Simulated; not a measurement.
**BNH (quartet): one geometry, many settings at distance B1–H3 = 1.061 Å**

What do other methods and options give for BNH (quartet) at this geometry, and how long do they take?

Program: an electronic-structure code, Gaussian basis. Level of theory: the settings change from run to run. These are calculated values, not measurements.

19 further runs of the same task are left out: 2 for a known fault of the program, 1 for a mislabelled method, 14 that didn't finish, 2 set aside as unsound or not needed.

### 1 The system

The geometry derives from a PBE0/def2-TZVP stationary point (not a proven minimum). One bond is set to the value named and the two fragments are kept rigid.

3 atoms, charge 0, spin multiplicity 4.

Atoms are counted from 1 here; the program's logs count them from 0.

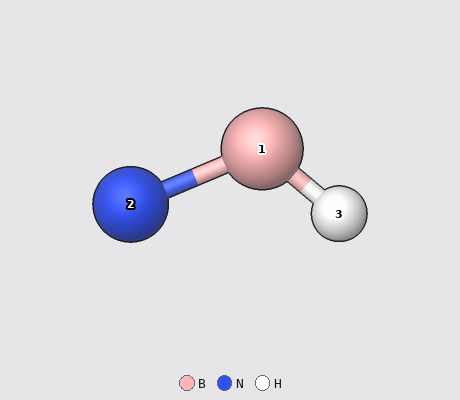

The structure; boron pink, nitrogen blue, hydrogen white; atoms are numbered from 1 in the order of the file.

### 2 CCSD(T)/6-31G*

File in.yaml:

```yaml
crystal:
  periodic: [false, false, false]
  atoms:
    - {symbol: B, position_ang: [0.000000, -0.180742, 0.776407]}
    - {symbol: N, position_ang: [0.000000, 0.091911, -0.701582]}
    - {symbol: H, position_ang: [0.000000, 0.661379, 1.421817]}
basis:
  gaussian: {orbitals: "6-31G*"}
magnetization: {spin_polarized: false, initial_magnetization: 3}
hamiltonian: {xc: {name: B3LYP}}
correlation: {method: ccsd_t, electrons: valence}
scf: {omitted_lower_state_checks: [cluster_reference]}
output: {forces: true}
```

Launch:

```bash
dft run in.yaml --threads 1 --pin off --events-out ev --progress --plain --max-ram 2393MiB
```

Output, shortened:

```text
Functional definition: B3LYP
  name "B3LYP"
  cite "Stephens, Devlin, Chabalowski & Frisch, J. Phys. Chem. 98, 11623 (1994) doi:10.1021/j100096a001"
  cite "Becke, Phys. Rev. A 38, 3098 (1988) doi:10.1103/PhysRevA.38.3098"
  cite "Lee, Yang & Parr, Phys. Rev. B 37, 785 (1988) doi:10.1103/PhysRevB.37.785"
  cite "Vosko, Wilk & Nusair, Can. J. Phys. 58, 1200 (1980) doi:10.1139/p80-159"
[...]
310 factors; integrals over basis functions are off by at most 6.3e-4 eV
[...]
mean field -2176.01116713 eV, -79.9669354385 hartree, gradient 1.1e-6 eV, S^2 3.750000; 2 other end points of the search recorded, 0 dependent functions left out
2 core orbitals not correlated: weight in the atoms' cores, before any rotation towards them, 1.000 or more for the frozen orbitals, at most 0.000 for the correlated occupied ones
reference -2164.57266820 eV, -79.5465783563 hartree; 6, 3 occupied and 24, 27 virtual orbitals, 310 factors
second order -4.21962333 eV of doubles, -0.25477410 eV of singles
cycle   1  -4.89278391 eV  change   -4.2e-1 eV  update   4.8e-2
[...]
cycle  16  -5.06901287 eV  change   -2.0e-7 eV  update   3.3e-7
perturbative correction -0.11294980 eV, -0.0041508287 hartree
[...]
Total energy: -2169.75463087 eV, -79.7370119719 hartree
Atom 0 at     0.000000    -0.180742     0.776407 Å, force    -0.000000    -3.941915    -2.528960 eV/Å
Atom 1 at     0.000000     0.091911    -0.701582 Å, force     0.000000     0.038185    -0.585422 eV/Å
Atom 2 at     0.000000     0.661379     1.421817 Å, force     0.000000     3.903730     3.114382 eV/Å
Dipole moment:    -0.000000     0.010758     0.212843 e Å
Checks for a lower state left out: cluster_reference
```

Run time: 2.2 s. Hardware: 1 thread of Arm Neoverse V1, shared host.

From the report: correlation -5.1820 eV; T1 0.017; largest double amplitude 0.03. The orbitals are Kohn-Sham ones, so correlation energy and T1 don't compare with those on Hartree-Fock orbitals.

### 3 CCSDT on UHF/cc-pVDZ

File in.yaml:

```yaml
crystal:
  periodic: [false, false, false]
  atoms:
    - {symbol: B, position_ang: [0.000000, -0.180742, 0.776407]}
    - {symbol: N, position_ang: [0.000000, 0.091911, -0.701582]}
    - {symbol: H, position_ang: [0.000000, 0.661379, 1.421817]}
basis:
  gaussian: {orbitals: cc-pVDZ}
magnetization: {spin_polarized: true, initial_magnetization: 3}
correlation: {method: ccsdt, electrons: valence}
accuracy: high
```

Same command.

Output, shortened:

```text
Functional definition: HF
  name "HF"
  cite "Fock, Z. Phys. 61, 126 (1930) doi:10.1007/BF01340294"
  parent pbe
[...]
673 factors; integrals over basis functions are off by at most 3.1e-9 eV
[...]
mean field -2165.13495898 eV, -79.5672421613 hartree, gradient 2.4e-8 eV, S^2 3.759628; 5 other end points of the search recorded, 0 dependent functions left out
determinant -2165.13495898 eV, -79.5672421613 hartree, with singles and doubles -2169.99871796 eV, -79.7459820069 hartree
determinant -2163.41138281 eV, -79.5039019054 hartree, with singles and doubles -2168.56271412 eV, -79.6932098395 hartree
determinant -2162.85712995 eV, -79.4835334883 hartree, with singles and doubles -2167.95765712 eV, -79.6709744048 hartree
determinant -2162.69038325 eV, -79.4774056602 hartree, with singles and doubles -2167.75151263 eV, -79.6633987344 hartree
2 core orbitals not correlated: weight in the atoms' cores, before any rotation towards them, 1.000 or more for the frozen orbitals, at most 0.000 for the correlated occupied ones
reference -2165.13495898 eV, -79.5672421613 hartree; 6, 3 occupied and 25, 28 virtual orbitals, 673 factors
second order -4.03795451 eV of doubles, -0.00000000 eV of singles
cycle   1  -4.62354396 eV  change   -5.9e-1 eV  update   6.0e-2
[...]
cycle  35  -4.98801398 eV  change   5.0e-10 eV  update  3.2e-10
Total energy: -2170.12297296 eV, -79.7505482940 hartree
```

It took 7 s on 1 thread of Arm Neoverse V1, shared host.

From the report: ⟨S²⟩ of the determinant 3.760 (pure quartet: 3.75); correlation -4.9880 eV; T1 0.022; largest double amplitude 0.04.

### 4 CCSDTQ/STO-3G

in.yaml, as its differences from that of step 3:

```diff
@@ -7,5 +7,5 @@
 basis:
-  gaussian: {orbitals: cc-pVDZ}
+  gaussian: {orbitals: STO-3G}
 magnetization: {spin_polarized: true, initial_magnetization: 3}
-correlation: {method: ccsdt, electrons: valence}
-accuracy: high
+hamiltonian: {xc: {name: PBE}}
+correlation: {method: ccsdtq, electrons: outside_noble_gas, diis_vectors: 4}
```

The command is unchanged.

Output, shortened:

```text
Functional definition: PBE
  name "PBE"
  cite "Perdew, Burke & Ernzerhof, Phys. Rev. Lett. 77, 3865 (1996) doi:10.1103/PhysRevLett.77.3865"
  parent pbe
[...]
167 factors; integrals over basis functions are off by at most 2.3e-8 eV
[...]
mean field -2144.53241273 eV, -78.8101125514 hartree, gradient 2.0e-6 eV, S^2 3.751163; 5 other end points of the search recorded, 0 dependent functions left out
2 core orbitals not correlated: weight in the atoms' cores, before any rotation towards them, 1.000 or more for the frozen orbitals, at most 0.000 for the correlated occupied ones
reference -2136.94449160 eV, -78.5312615932 hartree; 6, 3 occupied and 3, 6 virtual orbitals, 167 factors
second order -1.08692210 eV of doubles, -0.21559245 eV of singles
cycle   1  -1.48930158 eV  change   -1.9e-1 eV  update   4.5e-2
[...]
cycle  22  -1.69082508 eV  change   -2.6e-7 eV  update   9.2e-7
Total energy: -2138.63531668 eV, -78.5933982689 hartree
```

Wall time 11 s (1 thread of Arm Neoverse V1, shared host).

From the report: ⟨S²⟩ of the determinant 3.751 (pure quartet: 3.75); correlation -1.6908 eV; T1 0.022; largest double amplitude 0.05. The orbitals are Kohn-Sham ones, so correlation energy and T1 don't compare with those on Hartree-Fock orbitals.

### 5 All runs side by side

Where basis and cores are those of an earlier UCCSDT(Q)/cc-pVDZ run (-2170.1290 eV), and the state is the same kind, the miss against it is given.

```csv
level,correlated,functions,energy (eV),from UCCSDT(Q) (meV),time
CCSD(T)/6-31G* (on B3LYP orbitals),valence,32,-2169.7546,,2.2 s
CCSDT on UHF/cc-pVDZ,valence,33,-2170.1230,6.1,7 s
CCSDTQ/STO-3G (on PBE orbitals),outside noble gas,11,-2138.6353,,11 s
```

### 6 Results

| quantity | value |
| --- | --- |
| runs | 3 |
| quickest | CCSD(T)/6-31G* (on B3LYP orbitals), 2.2 s |
| slowest | CCSDTQ/STO-3G (on PBE orbitals), 11 s |

In words: Total energies in different bases, with other cores or another treatment of relativity can't be set against each other. CCSDTQ/STO-3G (on PBE orbitals) took 5 times as long as CCSD(T)/6-31G* (on B3LYP orbitals); the jobs differ in more than the method.
